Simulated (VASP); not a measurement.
# The band structure of CdSe

Cadmoselite (CdSe), hexagonal, space group P6₃mc (No. 186), a = 4.316 Å and c = 7.045 Å. The plot shows bands taken from a TB-mBJ calculation by VASP (6 × 6 × 3 k-points). Zero is the top of the valence band.

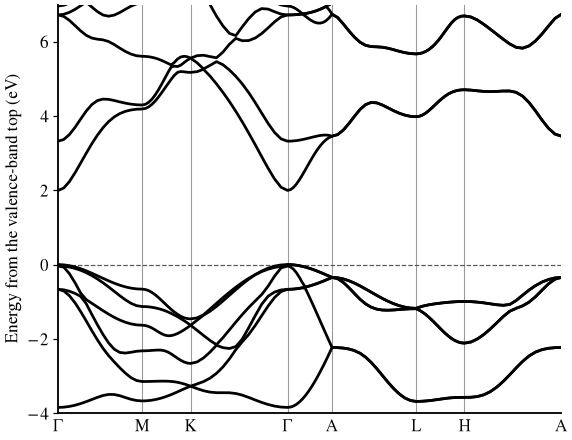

## Exercises

1. Where on the path does the valence band peak?
2. Where is the bottom of the conduction band?
3. Is the gap on this path direct, and how large is it?

## Answers

1. At Γ.
2. At Γ.
3. Direct, 2.00 eV.

The run leaves out spin–orbit coupling, which splits some of these bands by up to a few tenths of an eV.

The run (VASP, SCF and bands, TB-mBJ, CdSe, 4 atoms, k-mesh 6×6×3, cutoff 400 eV) took 4.2 min on 4 MPI ranks of AMD EPYC 7R43 (Zen 3), shared host.
